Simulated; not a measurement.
## Dielectric function and optical constants of ZnS

Wanted: where ZnS starts to absorb, how strongly, and its refractive index. The cell comes from an older database entry, whose edges can differ from later determinations, mostly by under a per cent.

Method: DFT, PBE, plane-wave PAW, default files, scalar-relativistic, independent-particle optical response without local fields.

The database entry behind the starting cell differs from later determinations by our own check (about 0.1 % short), so it need not match the best structure at ambient conditions.

**1. The starting structure**

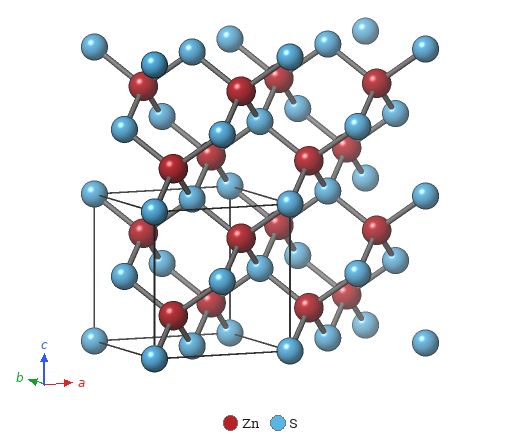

The cell as given, slightly off an axis (zinc red, sulfur blue). 2×1×2 cells are drawn. This picture shows the conventional cell, with its axes. Bonds to atoms that aren't drawn are left out. Some periodic images of atoms are drawn too.

**2. Ground state and bands**

The self-consistent density comes first; it also tells whether there is a gap, which decides the occupations and the need for a Drude term.

This step: DFT, PBE, plane-wave PAW, default files, scalar-relativistic, ground state.

The input, input.yaml:

```yaml
crystal:
  lattice:
    - [0.0, 2.702, 2.702]
    - [2.702, 0.0, 2.702]
    - [2.702, 2.702, 0.0]
  atoms:
    - { symbol: Zn, position: [0.75, 0.75, 0.75] }
    - { symbol: S, position: [0.0, 0.0, 0.0] }
kpoints:
  mp_grid: { grid: [8, 8, 8] }
  band_path:
    path:
      - [[0.0, 0.0, 0.0], [0.5, 0.0, 0.5], [0.5, 0.25, 0.75], [0.375, 0.375, 0.75], [0.0, 0.0, 0.0], [0.5, 0.5, 0.5], [0.625, 0.25, 0.625], [0.5, 0.25, 0.75], [0.5, 0.5, 0.5], [0.375, 0.375, 0.75]]
      - [[0.625, 0.25, 0.625], [0.5, 0.0, 0.5]]
    npoints: 5
scf:
  occupations: { method: fermi_dirac, width: 0.05 }
  n_extra_bands: 6
hamiltonian:
  xc: pbe
  pseudopotentials: { kind: paw }
output:
  forces: true
  stress: true
  populations: true
  write_bands: true
```

Run with:

```console
$ dft run input.yaml --threads 4 --pin off --max-ram 8192MiB --backend cpu --events-out ev --progress --plain --runs-dir out
```

Numbers of over 12 decimals in the logs are rounded to 6 here.

Output:

```text
scf.n_extra_bands = 6 over 9 filled bands (N_el = 18.0): the run solves 15 bands
Engine: dft, x86_64-unknown-linux-gnu
Pseudopotentials: kind: paw
Pseudopotential: Zn, paw, valence charge 12, recommended cutoff 420 eV (normal), Zn.paw
Pseudopotential: S, paw, valence charge 6, recommended cutoff 420 eV (normal), S.paw
Functional definition: PBE
  parameter kappa = 0.804
  parameter beta = 0.066725
  exchange = pbe_x(kappa = kappa, mu = beta*pi^2/3)
  correlation = pbe_c(beta = beta)
Crystal: 2 atoms, lattice volume = 39.454 Å³
Basis set: ecut = 420 eV, 749 PW (Γ), exchange–correlation on 54×54×54 points (8 copies of the dense FFT grid, shifted against one another)
Bands: 15, of which v1, the nominal top of the filled ones, is band 9 counted from 1 (8 counted from 0)
Symmetry: 24 space group operations
Space group: F-43m (ITA 216), of the structure as read, at distance tolerance 3.4e-5 Å
k-points: 29 of 512 (time reversal used)
Non-local potential: Zn, projectors of the file, l = 0: 2, l = 1: 2, l = 2: 3, l = 3: 1
Non-local potential: S, projectors of the file, l = 0: 2, l = 1: 2, l = 2: 2
PAW form: soft (Blöchl's): semilocal exchange-correlation on the pseudo side does not see the compensation charge
PAW one-centre angular grid: Zn, 590 points (default); XC on 64 Gauss nodes
PAW one-centre angular grid: S, 110 points (default); XC on 64 Gauss nodes
Initial density: superposition of atomic densities (neutral atoms: chi_scale 0, normalization atom), corrected by the library's trained network
Initial wavefunctions: pseudopotential atomic-orbital guess
Functional: x = pbe(κ = 0.804, μ = 0.219515), c = pbe(β = 0.066725)
SCF iter   1: F=—  HF=-4222.729672 eV  |F-HF|=—  |Δ(HF+E_count)|=         —  Δρ=5.91e-4  dr2=1.77e-4  ethr=1.77e-3  ⟨swp⟩=5.3  Hψ=2439  notcnv=0  defer=1
preconditioner: auto → none  [insulator: Δε(μ)=2.102 eV  Ē_g=13.932 eV  σ=0.050 eV  W_gap=1.00  n_scr=14 (ndim 8)  ℏωp=25.1 eV  f_vac=0.026  D(μ)=0.00/eV (n_scr^D=0)  ε∞_Penn≈4.2]
SCF iter   2: F=—  HF=-4222.729858 eV  |F-HF|=—  |Δ(HF+E_count)|=   1.85e-4  Δρ=5.97e-4  dr2=6.53e-5  ethr=9.83e-7  ⟨swp⟩=2.2  Hψ=963  notcnv=0  defer=12
SCF iter   3: F=—  HF=-4222.729862 eV  |F-HF|=—  |Δ(HF+E_count)|=   4.05e-6  Δρ=1.52e-4  dr2=7.01e-6  ethr=3.63e-7  ⟨swp⟩=2.1  Hψ=605  notcnv=0  defer=12
SCF iter   4: F=—  HF=-4222.729873 eV  |F-HF|=—  |Δ(HF+E_count)|=   1.08e-5  Δρ=5.60e-5  dr2=4.47e-7  ethr=3.90e-8  ⟨swp⟩=2.0  Hψ=624  notcnv=0  defer=12
SCF iter   5: F=—  HF=-4222.729876 eV  |F-HF|=—  |Δ(HF+E_count)|=   3.78e-6  Δρ=2.76e-5  dr2=1.79e-7  ethr=2.49e-9  ⟨swp⟩=2.0  Hψ=653  notcnv=0  defer=12
SCF iter   6: F=-4222.729877 eV  HF=-4222.729877 eV  |F-HF|=1.57e-8  |Δ(HF+E_count)|=   6.10e-7  Δρ=3.37e-6  dr2=1.48e-9  ethr=5.56e-10  ⟨swp⟩=7.2  Hψ=2183  notcnv=0
SCF 1 converged in 6 iterations: F = -4222.729877 eV  dr2 = 1.48e-9
  greatest PAW one-centre occupation: 0.983 electrons in one spin orbital (limit 2), on the Zn atom at site 0 (counted from 0), in its partial waves of l = 2
NSCF: frozen V_eff on 52 k-points
SCF converged after 6 iterations
Free energy (F): -4222.729877 eV
Harris-Foulkes:  -4222.729877 eV  (|F-HF|=1.57e-8)
Internal energy: -4222.729877 eV  (E = F + TS)
E sigma→0 (E₀):  -4222.729877 eV
Fermi energy:    6.876566 eV
--- Per-component energies (eV) ---
  E_band       = 5.106425
  E_kinetic    = 238.366032
  E_local      = -2040.910511  (includes V_loc(G=0)·N_el)
  E_nonlocal   = 642.717977
  E_hartree    = 853.403511
  E_xc         = -234.430513
  E_vxc        = -139.592488  (∫ρ·V_xc dr)
  E_paw        = -2428.496718  (= ΣΔE_a)
  E_vpaw       = -402.281228  (= ΣTr[D̂ρ^β])
  E_aug_tail   = -0.000361  (compensation charges beyond the density's cutoff)
  E_ewald      = -1253.379294
  E_smearing   = -0.000000  (= −TS)
  E_closure    = -0.000000  (closes the sum)
  Σ components = -4222.729877   (vs F -4222.729877, Δ=0.00e0)
--- Forces (eV/Å), atoms counted from 1 ---
  atom   1  Zn     0.00000000    -0.00000000     0.00000000
  atom   2  S     -0.00000000     0.00000000     0.00000000
  max |Σ_I F_I| component: 3.70e-17 eV/Å
--- Stress (GPa, compression-positive) ---
        1.599458       0.000000      -0.000000
       -0.000000       1.599458       0.000000
       -0.000000       0.000000       1.599458
  P = ⅓ Tr σ = 1.5995 GPa (15.995 kbar)
--- Band table (eV; the first three rows and the last of 29) ---
  k-point 0: bands = [... 5 lower, -0.0477, 5.7869, 5.7869, 5.7869, 7.8962, 12.1563, 12.1563, 12.1563, ... 2 higher]
  k-point 1: bands = [... 5 lower, -0.0494, 4.6734, 5.6395, 5.6395, 8.7155, 12.0652, 12.4084, 12.4084, ... 2 higher]
  k-point 2: bands = [... 5 lower, -0.0462, 2.9561, 5.3183, 5.3183, 9.2576, 12.7046, 12.7769, 12.7769, ... 2 higher]
  k-point 28: bands = [... 5 lower, 0.3519, 1.1988, 3.0385, 3.0748, 11.4756, 11.8100, 13.6385, 13.9794, ... 2 higher]
--- Löwdin populations: 2 sites ---
  site symbol       q [e]
     0     Zn     10.7217
     1      S      7.0822
  spilling = 0.010894 (of n_electrons = 18.000000)
```

Elapsed: 2.2 s, on 4 threads of Intel Xeon at 2.50GHz (Skylake/Cascade Lake), shared host; peak memory 0.35 GiB; 6.4 s of CPU time.

Numbers from this step:

```
free energy                  : -4222.7299 eV
Fermi energy                 : 6.877 eV
gap by band count            : 2.109 eV
electrons                    : 18
symmetry operations          : 24
pressure                     : 1.599 GPa
gap on the k-mesh            : 2.109 eV
volume                       : 39.45 Å³
gap on the path              : 2.109 eV
least direct gap on the path : 2.109 eV
```

There is a gap, 2.11 eV on the path, so no carriers' term is needed. The cell is left with a pressure of 1.6 GPa, as it stands unrelaxed at this level.

The electronic bands at the labelled points (eV, zero at the Fermi level; v1 is the highest filled band, c1 the lowest empty one):

```tsv
point	v4	v3	v2	v1	c1	c2	c3	c4
Γ	-6.92	-1.09	-1.09	-1.09	1.02	5.28	5.28	5.28
X	-6.71	-5.65	-3.31	-3.31	2.31	2.98	9.86	10.85
W	-6.53	-5.68	-3.84	-3.80	4.60	4.93	6.76	7.10
K	-6.58	-5.71	-4.20	-2.90	3.03	4.86	8.26	8.64
Γ	-6.92	-1.09	-1.09	-1.09	1.02	5.28	5.28	5.28
L	-6.72	-6.38	-1.96	-1.96	2.21	5.81	5.81	7.77
U	-6.58	-5.71	-4.20	-2.90	3.03	4.86	8.26	8.64
W	-6.53	-5.68	-3.84	-3.80	4.60	4.93	6.76	7.10
L	-6.72	-6.38	-1.96	-1.96	2.21	5.81	5.81	7.77
K	-6.58	-5.71	-4.20	-2.90	3.03	4.86	8.26	8.64
jump to U	-6.58	-5.71	-4.20	-2.90	3.03	4.86	8.26	8.64
X	-6.71	-5.65	-3.31	-3.31	2.31	2.98	9.86	10.85
```

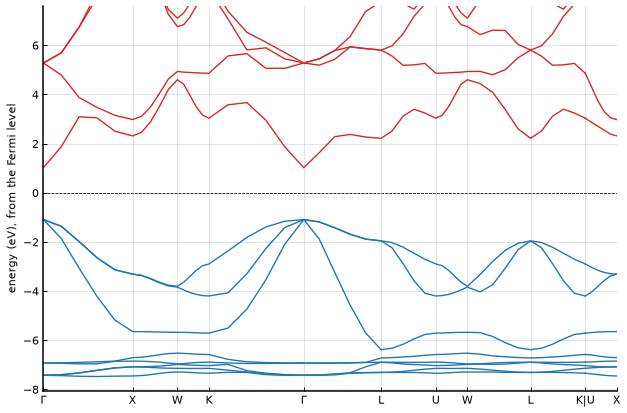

Electronic bands along the path; lines of filled and empty bands in two colours.

**3. Spectrum**

With the density converged, the vertical transitions are summed over the zone.

This step: DFT, PBE, plane-wave PAW, default files, scalar-relativistic, independent-particle optical response without local fields.

input.yaml, the sections that differ from step 2:

```yaml
kpoints:
  mp_grid: { grid: [8, 8, 8] }
scf:
  occupations: { method: fixed }
output:
  optics:
    e_range: [0, 14]
    de: 0.05
    sigma: 0.1
    nscf_kmesh: { grid: [8, 8, 8] }
    bands: { spectra_wanted_up_to: 14 }
# crystal, hamiltonian: as in step 2
```

Output:

```text
[...]
Crystal: 2 atoms, lattice volume = 39.454 Å³
Basis set: ecut = 420 eV, 749 PW (Γ)
Bands: 13, of which v1, the nominal top of the filled ones, is band 9 counted from 1 (8 counted from 0)
Symmetry: 24 space group operations
[...]
k-points: 29 of 512 (time reversal used)
[...]
SCF iter   1: F=—  HF=-4222.729750 eV  |F-HF|=—  |Δ(HF+E_count)|=         —  Δρ=5.97e-4  dr2=1.83e-4  ethr=1.77e-3  ⟨swp⟩=4.9  Hψ=1996  notcnv=0  defer=50
[...]
SCF iter   8: F=-4222.729904 eV  HF=-4222.729904 eV  |F-HF|=1.82e-12  |Δ(HF+E_count)|=  1.82e-12  Δρ=1.11e-7  dr2=3.71e-12  ethr=1.00e-12  ⟨swp⟩=4.5  Hψ=1503  notcnv=0
SCF 1 converged in 8 iterations: F = -4222.729904 eV  dr2 = 3.71e-12
[...]
NSCF: frozen V_eff on 29 k-points
output.optics: what the bands over the 23 summed would add to eps1, eps2 and the energy-loss function is held between a lower and an upper bound (7 Lanczos steps). eps1, eps2 and their loss function (loss_summed_bands) are given on every row as the summed bands alone make them. Along an axis, on a row where the two bounds hold the loss function to about 1 % of the greater of itself and 0.5 % of |1/eps|, its cell (loss_completed) is given, with the completed eps1 and eps2 that it is formed of (a cell that is left empty reads nan in the table and null in the record). The two bounds hold it so along every axis on all 281 rows up to 14.000 eV. [rest of the remark cut]
SCF converged after 8 iterations
Free energy (F): -4222.729904 eV
[...]
Internal energy: -4222.729904 eV  (E = F + TS)
E sigma→0 (E₀):  -4222.729904 eV
Fermi energy:    5.786927 eV
[...]
--- Band table (eV; the first three rows and the last of 29) ---
  k-point 0: bands = [... 5 lower, -0.0477, 5.7869, 5.7869, 5.7869, 7.8962, 12.1563, 12.1563, 12.1563]
  k-point 1: bands = [... 5 lower, -0.0494, 4.6734, 5.6395, 5.6395, 8.7155, 12.0651, 12.4084, 12.4084]
  k-point 2: bands = [... 5 lower, -0.0462, 2.9561, 5.3183, 5.3183, 9.2575, 12.7045, 12.7768, 12.7768]
  k-point 28: bands = [... 5 lower, 0.3519, 1.1988, 3.0384, 3.0748, 11.4755, 11.8100, 13.6385, 13.9794]
```

The job ended after 7 s (4 threads; peak memory 0.51 GiB; 24 s of CPU time).

This step gave:

* electronic dielectric constant ε∞, mean over x, y and z (by symmetry where fewer were run): 6.304
* absorption onset, first axis (α over 10⁴ cm⁻¹, or the direct gap if that lies higher): 2.145 eV
* main peak of Im epsilon, first axis: 5.940 eV
* photocurrent from vertical transitions in a film 500 nm thick on a perfect mirror (two passes), AM1.5G, no front reflection, all carriers collected: 11.35 mA/cm²
* least direct gap on the mesh: 2.109 eV
* bands summed: 23
* spectra valid up to: 21.93 eV
* program's estimate of the k-sum error in Im epsilon: 0.16 %
* electrons in the f-sum: 8.288

The Im ε, any direction has structure finer than the step of the table below, so its rows give means over 1 eV, whole bins alone (the curve runs from 0 to 14 eV). Peaks (eV: height): 6.0: 21.8, 7.4: 10.6.

Im ε, any direction against photon energy; means over each step:

```tsv
photon energy (eV)	Im ε, any direction
1	0
2	0.233
3	1.24
4	3.99
5	5.55
6	13.1
7	7.84
8	7.35
9	3.82
10	2.60
11	2.10
12	1.56
13	1.12
```

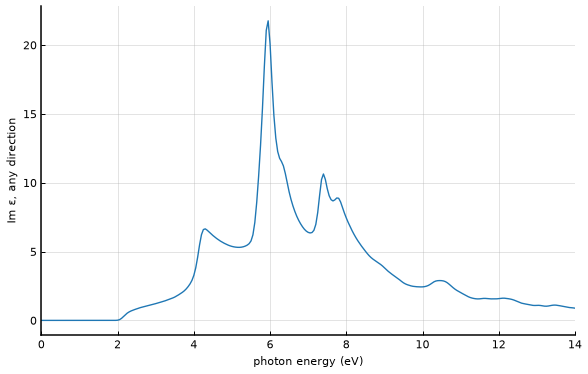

Im ε, any direction, plotted against photon energy.

The Re ε, any direction by photon energy:

```tsv
photon energy (eV)	Re ε, any direction
0	6.30
1	6.49
2	7.40
3	8.19
4	10.9
5	7.80
6	1.07
7	0.669
8	-3.12
9	-2.77
10	-1.37
11	-1.76
12	-0.993
13	-0.842
14	-0.759
```

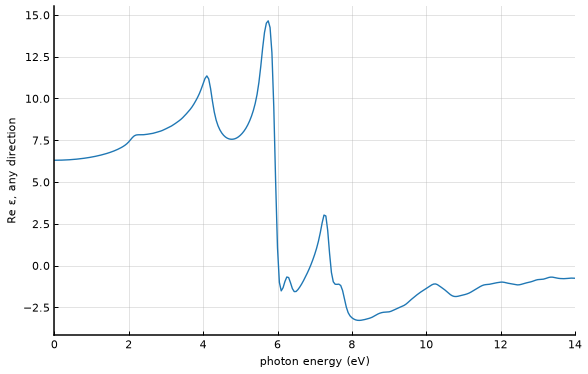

Re ε, any direction, plotted against photon energy.

The reflectivity at normal incidence, any direction has structure finer than the step of the table below, so its rows give means over 1 eV, whole bins alone (the curve runs from 0 to 14 eV). Peaks (eV: height): 4.2: 32.5, 6.0: 52.9, 8.3: 49.2, 11.2: 46.5, 12.6: 42.9.

Table of reflectivity at normal incidence, any direction by photon energy; means over each step:

```tsv
photon energy (eV)	reflectivity at normal incidence, any direction (%)
1	19.1
2	21.4
3	23.7
4	29.3
5	29.0
6	45.3
7	37.2
8	47.1
9	48.4
10	39.6
11	44.2
12	38.9
13	39.7
```

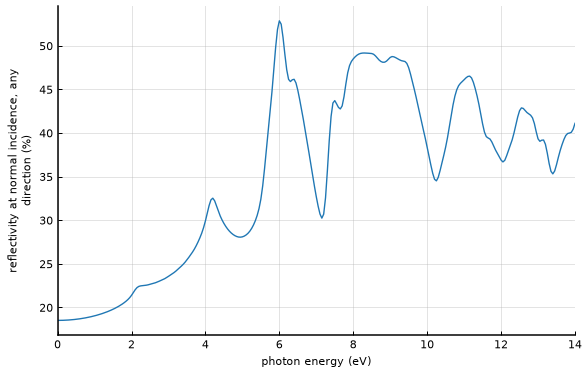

Reflectivity at normal incidence, any direction against photon energy.

The refractive index n and extinction k by photon energy:

```tsv
photon energy (eV)	n	k
0	2.51	0
1	2.55	0
2	2.72	0.00258
3	2.87	0.212
4	3.34	0.490
5	2.94	0.914
6	3.25	3.09
7	1.88	1.70
8	1.57	2.37
9	0.987	1.94
10	0.844	1.44
11	0.678	1.49
12	0.660	1.20
13	0.518	1.05
14	0.452	0.981
```

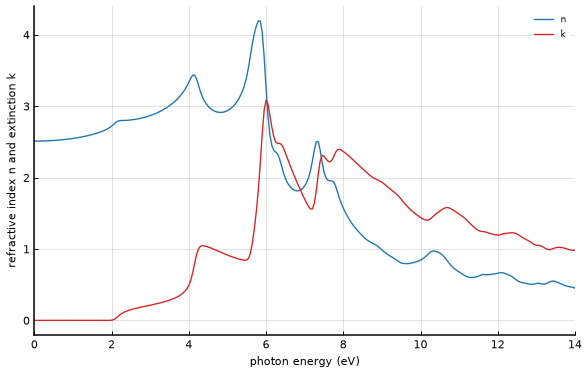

Refractive index n and extinction k against photon energy.

The loss function −Im 1/ε at q → 0, any direction by energy loss; read off at these points:

```tsv
energy loss (eV)	loss function −Im 1/ε at q → 0, any direction
1.50	0
2.00	2.6e-4
2.50	0.0134
3.00	0.0178
3.50	0.0204
4.00	0.0253
4.50	0.0610
5.00	0.0599
5.50	0.0376
6.00	0.0497
6.50	0.104
7.00	0.155
7.50	0.103
8.00	0.114
8.50	0.143
9.00	0.172
9.50	0.220
10.00	0.312
10.15	0.327
10.50	0.276
11.00	0.282
11.50	0.402
12.00	0.454
12.50	0.429
13.00	0.575
13.35	0.659
13.50	0.624
14.00	0.651
```

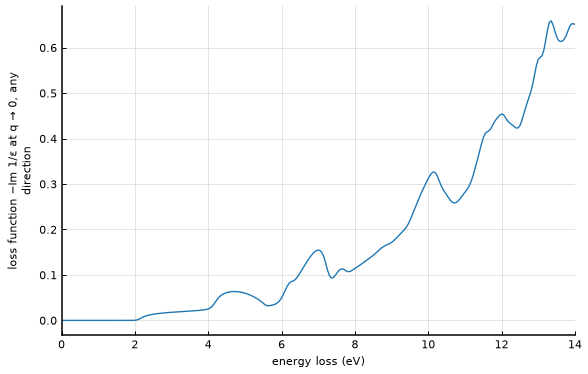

Loss function −Im 1/ε at q → 0, any direction against energy loss.

From ε follow the optical constants at some laser and lamp lines:

```tsv
wavelength (nm)	n	k	R (%)	1/α
1064	2.56	0.000	19.2	over 1 mm
633	2.70	0.001	21.2	61 µm
450	2.83	0.185	23.0	194 nm
365	2.97	0.265	24.9	109 nm
308	3.37	0.527	30.4	46 nm
248	2.94	0.914	28.1	22 nm
193	2.12	2.440	46.0	6.3 nm
```

Rows near the edge hang on the gap, which this functional as a rule makes too small, and phonon-assisted absorption is left out.

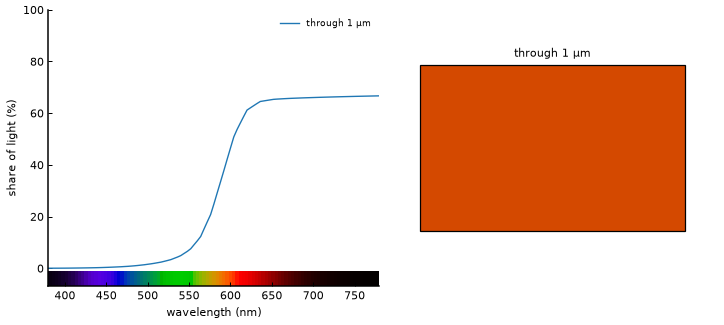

Light through 1 µm across the visible range, with the colour that it makes of daylight (sRGB).

Through 1 µm of it, D65 light comes out orange (x = 0.603, y = 0.385; 19 % transmitted). A larger true gap would move the edge to shorter wavelengths and change the colour.

The f-sum over the summed bands holds 8.3 of the cell's 18 electrons outside the frozen cores, 2 of which lie in bands more than 12 eV below the Fermi level, whose transitions come at higher energies. Up to 14 eV the strength has a mean oscillator energy of 6.8 eV, close to the main peak.

**4. What came out**

```yaml
gap_on_the_path: 2.11 eV
least_direct_gap_on_the_path: 2.11 eV
electronic_dielectric_constant_eps_infinity_mean_over_x_y_and_z_by_symmetry_where_fewer_were_run_independent_particles: 6.30
absorption_onset_first_axis_alpha_over_1e4_cm_minus1_or_the_direct_gap_if_that_lies_higher: 2.14 eV
main_peak_of_im_epsilon_first_axis: 5.94 eV
photocurrent_from_vertical_transitions_in_a_film_500_nm_thick_on_a_perfect_mirror_two_passes_am1p5g_no_front_reflection_all_carriers_collected: 11.3 mA/cm²
```

In words: At this level (PBE, independent particles) ZnS has ε∞ = 6.30 and n = 2.53 at 1550 nm; absorption sets in near 2.1 eV, and Im ε peaks at 5.9 eV. The gap on the path is direct, 2.11 eV. The absorption coefficient passes 10⁴ cm⁻¹ at 2.14 eV, inside the visible range. Distinct maxima of Im ε, read by a parabola through the highest points, lie at 4.29 eV (6.6), 5.94 eV (22) and 7.40 eV (11). The f-sum over the summed bands holds 8.3 of the cell's 18 electrons outside the frozen cores, 2 of which lie in bands more than 12 eV below the Fermi level, whose transitions come at higher energies. Up to 14 eV the strength has a mean oscillator energy of 6.8 eV, close to the main peak. Through 1 µm of it, D65 light comes out orange (x = 0.603, y = 0.385; 19 % transmitted). A larger true gap would move the edge to shorter wavelengths and change the colour. Excitons and phonon-assisted transitions are missing, and so are local fields; PBE gaps are as a rule too small, which pulls the onset down and ε∞ up. In the base run ε includes the program's bounded estimate of what the bands above those summed add.

[Logs are printed without paths, hosts, clocks, repeated set-up lines and the standing remarks that a program may print on its own settings, such as how far it seeks lower states.]

[Hosts, paths, dates, database ids (printed as entryN), source tags and the programs' standing remarks are cut or masked in the printed files.]
